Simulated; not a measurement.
# V_F in BaSnF₆: formation energy and charge states

An F vacancy (V_F) in BaSnF₆ (R3̄), in a supercell of 64 atoms. The total energies were computed with PBEsol. Formation energies are given with chemical potentials of the pure elements. For F this is the F-rich limit, where the defect costs the most; other conditions shift all charge states alike. Each straight piece belongs to one charge state, whose charge is the slope; dots mark the transition levels.

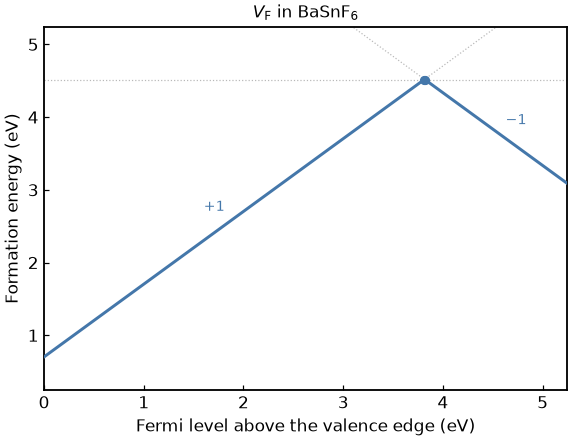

**Which charge state is the lowest with the Fermi level 4.2 eV above the valence edge, and what does the defect cost there?** −1, at 4.13 eV.

**Where is the level ε(+1/0)?** 3.81 eV above the valence edge, which is 1.44 eV below the conduction edge.

**Does it act as a donor or an acceptor when the Fermi level is in the middle of the gap?** As a donor: it is positively charged.

Charge states from +1 to −1 were run. The corrections for finite cell size reach 0.26 eV. PBEsol gives a gap of 5.25 eV, probably less than the measured one, and it can misplace deep levels by an eV or more. The host's structure is taken as given; whether BaSnF₆ has it at room conditions isn't tested.

Wall times in the study that this comes from, which may hold more runs than are used here, all on 4 threads of Arm Neoverse V2, shared host:

| run | level | formula | atoms | charge | k-mesh | cutoff | runs | wall time |
| --- | --- | --- | --- | --- | --- | --- | --- | --- |
| relaxation of atoms | PBEsol | Ba8Sn8F47 | 63 | -1 | 1×1×1 | 420 eV | 1 | 2.3 min |
| relaxation of atoms | PBEsol, spin-polarised | Ba8Sn8F47 | 63 | 0 | 1×1×1 | 420 eV | 1 | 2.6 min |
| relaxation of atoms | PBEsol | Ba8Sn8F47 | 63 | +1 | 1×1×1 | 420 eV | 1 | 91 s |
| relaxation of atoms and bands | PBEsol | BaSnF6 | 8 | 0 | 2×2×2 | 420 eV | 1 | 4.1 s |
| SCF, from a saved state | PBEsol | Ba8Sn8F47 | 63 | -1 | 2×2×2 | 420 eV | 1 | 93 s |
| SCF, from a saved state | PBEsol, spin-polarised | Ba8Sn8F47 | 63 | 0 | 2×2×2 | 420 eV | 2 | 4.3 to 4.4 min each |
| SCF and fields at the nuclei, from a saved state | PBEsol, spin-polarised | Ba8Sn8F47 | 63 | 0 | 2×2×2 | 420 eV | 1 | 3.5 min |
| SCF, from a saved state | PBEsol | Ba8Sn8F47 | 63 | +1 | 2×2×2 | 420 eV | 1 | 1.7 min |
| SCF and bands | PBEsol | BaSnF6 | 8 | 0 | 4×4×4 | 420 eV | 1 | 4.2 s |
| place-levels (post-processing) | PBEsol | Ba8Sn8F47 | 63 | 0 | – | – | 1 | 0.23 s |

Each time is that of one step. Some steps read the files of earlier runs, which need not all be listed here.
